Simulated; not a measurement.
Single-point calculation of GdBi2IO4 (part 1 of 2)

System: GdBi2IO4 (P4/mmm, 8 atoms in the cell).
Method: DFT r2SCAN, scalar-relativistic, plane waves, PAW, spin-polarised.

The structure derives from an entry of the Crystallography Open Database. Figures and captions count atoms from 1; the log counts them from 0 in places.

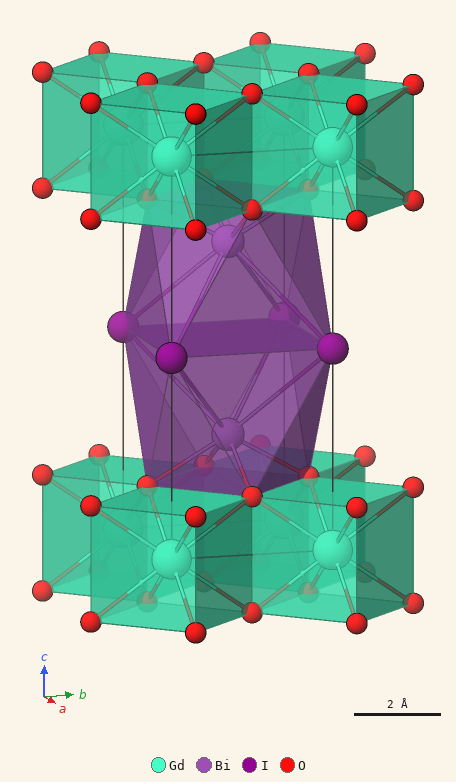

**Figure 1.** The structure as given in the input (polyhedral view of the cell of the calculation, seen slightly off an axis; polyhedra are completed across the faces of the cell). An atom can appear more than once, as a periodic image.

Input
```yaml
crystal:
  lattice:
    - [3.93874218, 0.0, 0.0]
    - [0.0, 3.93874218, 0.0]
    - [0.0, 0.0, 9.60982057]
  atoms:
    - { symbol: Gd, position: [0.0, 0.0, 0.0], spin: 7.0 }
    - { symbol: Bi, position: [0.5, 0.5, 0.7396] }
    - { symbol: Bi, position: [0.5, 0.5, 0.2604] }
    - { symbol: I, position: [0.0, 0.0, 0.5] }
    - { symbol: O, position: [0.5, 0.0, 0.856] }
    - { symbol: O, position: [0.0, 0.5, 0.856] }
    - { symbol: O, position: [0.5, 0.0, 0.144] }
    - { symbol: O, position: [0.0, 0.5, 0.144] }
basis:
  ecutwfc: 500
kpoints:
  mp_grid: { grid: [4, 4, 2] }
hamiltonian:
  xc: r2scan
scf:
  occupations: { method: gaussian, width: 0.1 }
  lower_state_search: "off"
output:
  forces: true
  stress: true
  eigenvalues: true
  populations: true
  hubbard: { sites: [{ species: Gd, l: f }] }
magnetization:
  spin_polarized: true
```

Run as:
```bash
dft run input.yaml --threads 8 --pin off --max-ram 14336MiB --backend cpu --events-out ev --progress --plain --runs-dir out
```

What the program printed
```
Gd: projections on atomic orbitals take those of the free atom [Kr 4d10] 4f7 5s2 5p6 5d1 6s2, of charge +0.00 (hamiltonian.pseudopotentials.projection_atoms); the dataset's partial waves leave at most 2.5e-4 of an orbital's norm unspanned inside its sphere
Engine: dft, aarch64-unknown-linux-gnu
Pseudopotentials: kind: paw
Pseudopotential: Gd, paw, valence charge 18, recommended cutoff 500 eV (meta_gga), Gd.paw
Pseudopotential: Bi, paw, valence charge 15, recommended cutoff 500 eV (meta_gga), Bi.paw
Pseudopotential: I, paw, valence charge 17, recommended cutoff 500 eV (meta_gga), I.paw
Pseudopotential: O, paw, valence charge 6, recommended cutoff 500 eV (meta_gga), O.paw
Functional definition: r2SCAN
  parameter k0 = 0.174
  parameter k1 = 0.065
  parameter a1 = 4.9479
  exchange = r2scan_x(k0 = k0, k1 = k1, a1 = a1)
  correlation = r2scan_c
Crystal: 8 atoms, lattice volume = 149.084 Å³
Basis set: ecut = 500 eV, 3779 PW (Γ), exchange–correlation on 120×120×288 points (64 copies of the dense FFT grid, shifted against one another)
Bands: 58, of which v1, the nominal top of the filled ones, is band 45 counted from 1 (44 counted from 0)
Symmetry: 16 space group operations
Space group: P4/mmm (ITA 123), of the structure as read, at distance tolerance 5.3e-5 Å
Magnetic group: BNS 123.339 (UNI 999), of the structure as read, at distance tolerance 5.3e-5 Å
k-points: 12 of 32
Non-local potential: Gd, projectors of the file, l = 0: 3, l = 1: 2, l = 2: 2, l = 3: 3
Non-local potential: Bi, projectors of the file, l = 0: 2, l = 1: 2, l = 2: 2, l = 3: 2
Non-local potential: I, projectors of the file, l = 0: 2, l = 1: 2, l = 2: 2, l = 3: 2
Non-local potential: O, projectors of the file, l = 0: 2, l = 1: 2, l = 2: 1
PAW form: soft (Blöchl's): semilocal exchange-correlation on the pseudo side does not see the compensation charge
PAW frozen core: Gd, regenerated for the run's functional (the file was generated under x = pbe(κ = 0.804, μ = 0.2195149727645171), c = pbe(β = 0.06672455060314922))
PAW frozen core: Bi, regenerated for the run's functional (the file was generated under x = pbe(κ = 0.804, μ = 0.2195149727645171), c = pbe(β = 0.06672455060314922))
PAW frozen core: I, regenerated for the run's functional (the file was generated under x = pbe(κ = 0.804, μ = 0.2195149727645171), c = pbe(β = 0.06672455060314922))
PAW frozen core: O, regenerated for the run's functional (the file was generated under x = pbe(κ = 0.804, μ = 0.2195149727645171), c = pbe(β = 0.06672455060314922))
PAW one-centre angular grid: Gd, 2702 points (default); XC on 224 Gauss nodes
PAW one-centre angular grid: Bi, 590 points (default); XC on 160 Gauss nodes
PAW one-centre angular grid: I, 590 points (default); XC on 160 Gauss nodes
PAW one-centre angular grid: O, 302 points (default); XC on 160 Gauss nodes
Initial density: superposition of atomic densities (chi_scale 0.1, normalization cell, long waves kept (reshape's long-wave potential 0.02 eV rms))
Starting moments: Σ|m| = 7 μB on 1 of 8 sites
Initial wavefunctions: pseudopotential atomic-orbital guess
Functional: x = r2scan, c = r2scan; τ floored in thin density (d = 2e-4 eV/Å³)
SCF iter   1: F=-43130.158677 eV  HF=-43990.863512 eV  |F-HF|=8.61e2  |Δ(HF+E_count)|=         —  Δρ=3.92e-1 (↑1.37e-1 ↓3.92e-1)  dr2=8.13e2  dr2_τ=1.06e0  dr2_m=2.59e1  M=0.397 μB ∫|m|=0.583 μB  β_m=0.30  ethr=3.10e-3  ⟨swp⟩=6.8  Hψ=5119  notcnv=0
preconditioner: auto → Kerker (q_TF=auto, 2.504 Å⁻¹)  [metal: Δε(μ)=0.065 eV  Ē_g=16.205 eV  σ=0.100 eV  W_gap=0.34  n_scr=38 (ndim 8)  ℏωp=26.7 eV  f_vac=0.000  D(μ)=4.77/eV (n_scr^D=38)]
spin=Collinear: Kerker preconditioning applied to the charge; magnetization (m = ρ↑ − ρ↓) channel mixes plain (no charge-response kernel on spin).
SCF iter   2: F=-43225.079609 eV  HF=-44079.766436 eV  |F-HF|=8.55e2  |Δ(HF+E_count)|=    8.89e1  Δρ=4.14e-1 (↑4.14e-1 ↓2.40e-1)  dr2=7.52e2  dr2_τ=1.36e0  dr2_m=1.21e1  M=0.112 μB ∫|m|=0.409 μB  β_m=0.30  ethr=3.10e-3  ⟨swp⟩=6.1  Hψ=4645  notcnv=0  defer=159  κ⁻¹=1.0e0(r=1)
SCF iter   3: F=-43963.371045 eV  HF=-43972.907378 eV  |F-HF|=9.54e0  |Δ(HF+E_count)|=    1.07e2  Δρ=2.15e-1 (↑1.34e-1 ↓2.15e-1)  dr2=9.55e0  dr2_τ=1.22e0  dr2_m=4.10e1  M=6.875 μB ∫|m|=6.981 μB  β_m=1.00  ethr=3.10e-3  ⟨swp⟩=4.2  Hψ=3904  notcnv=0  defer=120  κ⁻¹=3.6e-3(r=2)
SCF iter   4: F=-43973.996537 eV  HF=-43959.694637 eV  |F-HF|=1.43e1  |Δ(HF+E_count)|=    1.32e1  Δρ=3.93e-2 (↑2.23e-2 ↓3.93e-2)  dr2=2.97e0  dr2_τ=1.69e-1  dr2_m=9.17e-1  M=7.000 μB ∫|m|=7.025 μB  β_m=1.00  ethr=3.10e-3  ⟨swp⟩=3.9  Hψ=4175  notcnv=0  defer=152  κ⁻¹=3.2e-4(r=3)
SCF iter   5: F=-43973.657698 eV  HF=-43966.266984 eV  |F-HF|=7.39e0  |Δ(HF+E_count)|=    6.57e0  Δρ=1.20e-2 (↑1.09e-2 ↓1.20e-2)  dr2=2.20e0  dr2_τ=1.24e-2  dr2_m=7.43e-3  M=7.000 μB ∫|m|=7.018 μB  β_m=1.20  ethr=3.10e-3  ⟨swp⟩=2.7  Hψ=2760  notcnv=0  defer=148
Mixer restart at iter 5: flushing history
spin-set hold released at iteration 5 (site moments contracting): the magnetisation degrees of freedom join the quasi-Newton model from the next iteration; the mixer history was flushed
SCF iter   6: F=-43975.648178 eV  HF=-43970.643315 eV  |F-HF|=5.00e0  |Δ(HF+E_count)|=    4.38e0  Δρ=9.13e-3 (↑7.16e-3 ↓9.13e-3)  dr2=9.75e-1  dr2_τ=6.21e-3  dr2_m=1.87e-2  M=7.000 μB ∫|m|=7.011 μB  β_m=1.20  ethr=2.47e-3  ⟨swp⟩=3.3  Hψ=2895  notcnv=0  defer=132  κ⁻¹=1.0e0(r=1)
SCF iter   7: F=-43976.086818 eV  HF=-43973.824840 eV  |F-HF|=2.26e0  |Δ(HF+E_count)|=    3.18e0  Δρ=7.01e-3 (↑7.01e-3 ↓5.69e-3)  dr2=6.55e-1  dr2_τ=3.76e-3  dr2_m=8.65e-3  M=7.000 μB ∫|m|=7.035 μB  β_m=1.20  ethr=1.10e-3  ⟨swp⟩=2.5  Hψ=2832  notcnv=0  defer=123  κ⁻¹=1.1e-1(r=2)
SCF iter   8: F=-43976.540009 eV  HF=-43976.727933 eV  |F-HF|=1.88e-1  |Δ(HF+E_count)|=    2.90e0  Δρ=3.29e-3 (↑3.29e-3 ↓3.23e-3)  dr2=2.27e-1  dr2_τ=3.02e-3  dr2_m=2.89e-3  M=7.000 μB ∫|m|=7.067 μB  β_m=1.20  ethr=7.35e-4  ⟨swp⟩=3.4  Hψ=3071  notcnv=0  defer=108  κ⁻¹=5.6e-2(r=3)
SCF iter   9: F=-43976.488983 eV  HF=-43974.916742 eV  |F-HF|=1.57e0  |Δ(HF+E_count)|=    1.81e0  Δρ=2.78e-3 (↑1.80e-3 ↓2.78e-3)  dr2=5.67e-2  dr2_τ=2.29e-3  dr2_m=1.26e-3  M=7.000 μB ∫|m|=7.067 μB  β_m=1.20  ethr=2.55e-4  ⟨swp⟩=3.2  Hψ=3005  notcnv=0  defer=101  κ⁻¹=1.1e-2(r=4)
SCF iter  10: F=-43976.545107 eV  HF=-43975.426507 eV  |F-HF|=1.12e0  |Δ(HF+E_count)|=   5.10e-1  Δρ=2.09e-3 (↑1.85e-3 ↓2.09e-3)  dr2=4.59e-2  dr2_τ=1.60e-3  dr2_m=9.28e-4  M=7.000 μB ∫|m|=7.058 μB  β_m=1.20  ethr=6.37e-5  ⟨swp⟩=2.2  Hψ=2246  notcnv=0  defer=101  κ⁻¹=2.5e-3(r=5)
SCF iter  11: F=-43976.642894 eV  HF=-43976.393242 eV  |F-HF|=2.50e-1  |Δ(HF+E_count)|=   9.67e-1  Δρ=1.58e-3 (↑1.23e-3 ↓1.58e-3)  dr2=2.71e-2  dr2_τ=3.62e-4  dr2_m=2.97e-4  M=7.000 μB ∫|m|=7.059 μB  β_m=1.20  ethr=5.16e-5  ⟨swp⟩=2.3  Hψ=2716  notcnv=0  defer=102  κ⁻¹=1.0e-3(r=6)
SCF iter  12: F=-43976.669469 eV  HF=-43976.685567 eV  |F-HF|=1.61e-2  |Δ(HF+E_count)|=   2.92e-1  Δρ=1.16e-3 (↑9.10e-4 ↓1.16e-3)  dr2=1.29e-2  dr2_τ=6.95e-5  dr2_m=7.60e-5  M=7.000 μB ∫|m|=7.056 μB  β_m=1.20  ethr=3.04e-5  ⟨swp⟩=2.2  Hψ=2664  notcnv=0  defer=102  κ⁻¹=8.4e-4(r=7)
SCF iter  13: F=-43976.656584 eV  HF=-43976.439715 eV  |F-HF|=2.17e-1  |Δ(HF+E_count)|=   2.46e-1  Δρ=7.59e-4 (↑6.53e-4 ↓7.59e-4)  dr2=1.97e-3  dr2_τ=3.55e-4  dr2_m=1.72e-4  M=7.000 μB ∫|m|=7.053 μB  β_m=1.20  ethr=1.45e-5  ⟨swp⟩=2.2  Hψ=2596  notcnv=0  defer=100  κ⁻¹=6.8e-5(r=8)
SCF iter  14: F=-43976.673105 eV  HF=-43976.619079 eV  |F-HF|=5.40e-2  |Δ(HF+E_count)|=   1.79e-1  Δρ=4.89e-4 (↑4.89e-4 ↓4.79e-4)  dr2=9.27e-4  dr2_τ=6.31e-5  dr2_m=2.70e-5  M=7.000 μB ∫|m|=7.053 μB  β_m=1.20  ethr=2.21e-6  ⟨swp⟩=2.9  Hψ=2613  notcnv=0  defer=101  κ⁻¹=1.9e-4(r=8)
SCF iter  15: F=-43976.674969 eV  HF=-43976.667918 eV  |F-HF|=7.05e-3  |Δ(HF+E_count)|=   4.88e-2  Δρ=3.59e-4 (↑2.81e-4 ↓3.59e-4)  dr2=5.46e-4  dr2_τ=4.96e-5  dr2_m=1.49e-5  M=7.000 μB ∫|m|=7.055 μB  β_m=1.20  ethr=1.04e-6  ⟨swp⟩=3.0  Hψ=3237  notcnv=0  defer=100  κ⁻¹=1.0e-4(r=8)
SCF iter  16: F=-43976.675571 eV  HF=-43976.666937 eV  |F-HF|=8.63e-3  |Δ(HF+E_count)|=   9.81e-4  Δρ=2.86e-4 (↑1.99e-4 ↓2.86e-4)  dr2=3.63e-4  dr2_τ=2.80e-5  dr2_m=1.34e-5  M=7.000 μB ∫|m|=7.056 μB  β_m=1.20  ethr=6.13e-7  ⟨swp⟩=2.0  Hψ=2100  notcnv=0  defer=100  κ⁻¹=1.5e-4(r=8)
SCF iter  17: F=-43976.677053 eV  HF=-43976.677511 eV  |F-HF|=4.58e-4  |Δ(HF+E_count)|=   1.06e-2  Δρ=6.48e-5 (↑6.48e-5 ↓6.23e-5)  dr2=2.25e-5  dr2_τ=7.50e-7  dr2_m=2.26e-7  M=7.000 μB ∫|m|=7.056 μB  β_m=1.20  ethr=4.08e-7  ⟨swp⟩=2.9  Hψ=2466  notcnv=0  defer=100  κ⁻¹=2.2e-4(r=8)
SCF iter  18: F=-43976.677016 eV  HF=-43976.677201 eV  |F-HF|=1.85e-4  |Δ(HF+E_count)|=   3.10e-4  Δρ=6.34e-5 (↑4.47e-5 ↓6.34e-5)  dr2=1.06e-5  dr2_τ=6.77e-7  dr2_m=4.10e-7  M=7.000 μB ∫|m|=7.056 μB  β_m=1.20  ethr=2.53e-8  ⟨swp⟩=2.0  Hψ=2285  notcnv=0  defer=101  κ⁻¹=8.6e-5(r=8)
SCF iter  19: F=-43976.677056 eV  HF=-43976.677055 eV  |F-HF|=5.95e-7  |Δ(HF+E_count)|=   1.46e-4  Δρ=2.70e-5 (↑2.70e-5 ↓2.64e-5)  dr2=3.49e-6  dr2_τ=3.57e-8  dr2_m=9.75e-8  M=7.000 μB ∫|m|=7.055 μB  β_m=1.20  ethr=1.19e-8  ⟨swp⟩=2.8  Hψ=2288  notcnv=0  defer=101  κ⁻¹=7.0e-5(r=8)
SCF iter  20: F=-43976.677046 eV  HF=-43976.677065 eV  |F-HF|=1.86e-5  |Δ(HF+E_count)|=   9.69e-6  Δρ=2.00e-5 (↑2.00e-5 ↓1.54e-5)  dr2=1.02e-6  dr2_τ=1.78e-7  dr2_m=1.26e-7  M=7.000 μB ∫|m|=7.055 μB  β_m=1.20  ethr=3.92e-9  ⟨swp⟩=2.4  Hψ=2246  notcnv=0  defer=101  κ⁻¹=2.4e-5(r=8)
SCF iter  21: F=-43976.677056 eV  HF=-43976.677058 eV  |F-HF|=2.53e-6  |Δ(HF+E_count)|=   6.26e-6  Δρ=9.56e-6 (↑9.56e-6 ↓8.41e-6)  dr2=4.52e-7  dr2_τ=3.54e-8  dr2_m=2.12e-8  M=7.000 μB ∫|m|=7.055 μB  β_m=1.20  ethr=1.14e-9  ⟨swp⟩=3.0  Hψ=2390  notcnv=0  defer=101  κ⁻¹=1.1e-4(r=8)
SCF iter  22: F=-43976.677057 eV  HF=-43976.677059 eV  |F-HF|=2.75e-6  |Δ(HF+E_count)|=   9.36e-7  Δρ=3.75e-6 (↑3.68e-6 ↓3.75e-6)  dr2=1.19e-7  dr2_τ=5.07e-9  dr2_m=2.92e-9  M=7.000 μB ∫|m|=7.055 μB  β_m=1.20  ethr=5.08e-10  ⟨swp⟩=3.0  Hψ=2494  notcnv=0  defer=101  κ⁻¹=3.4e-5(r=8)
SCF iter  23: F=-43976.677057 eV  HF=-43976.677057 eV  |F-HF|=4.02e-7  |Δ(HF+E_count)|=   2.80e-6  Δρ=3.32e-6 (↑2.75e-6 ↓3.32e-6)  dr2=5.43e-8  dr2_τ=5.78e-10  dr2_m=5.60e-10  M=7.000 μB ∫|m|=7.055 μB  β_m=1.20  ethr=1.12e-10  ⟨swp⟩=14.6  Hψ=7581  notcnv=0  κ⁻¹=2.6e-5(r=8)
SCF iter  24: F=-43976.677057 eV  HF=-43976.677057 eV  |F-HF|=2.34e-7  |Δ(HF+E_count)|=   6.36e-7  Δρ=1.95e-6 (↑1.95e-6 ↓1.63e-6)  dr2=2.39e-8  dr2_τ=3.50e-10  dr2_m=2.90e-10  M=7.000 μB ∫|m|=7.055 μB  β_m=1.20  ethr=6.10e-11  ⟨swp⟩=4.9  Hψ=4701  notcnv=0  κ⁻¹=1.4e-5(r=8)
SCF iter  25: F=-43976.677057 eV  HF=-43976.677057 eV  |F-HF|=1.89e-8  |Δ(HF+E_count)|=   2.29e-7  Δρ=7.48e-7 (↑6.86e-7 ↓7.48e-7)  dr2=4.34e-9  dr2_τ=4.33e-11  dr2_m=1.45e-10  M=7.000 μB ∫|m|=7.055 μB  ethr=2.69e-11  ⟨swp⟩=4.2  Hψ=4153  notcnv=0
SCF 1 converged in 25 iterations: F = -43976.677057 eV  dr2 = 4.34e-9
  greatest PAW one-centre occupation: 0.999 electrons in one spin orbital (limit 2), on the I atom at site 3 (counted from 0), in its partial waves of l = 2
```

Run time: the r2SCAN single point behind this (8 atoms in its input) took 16 s on 8 threads of Arm Neoverse V1, with a peak memory of 1.2 GiB. The host was shared, and the program was a development build.
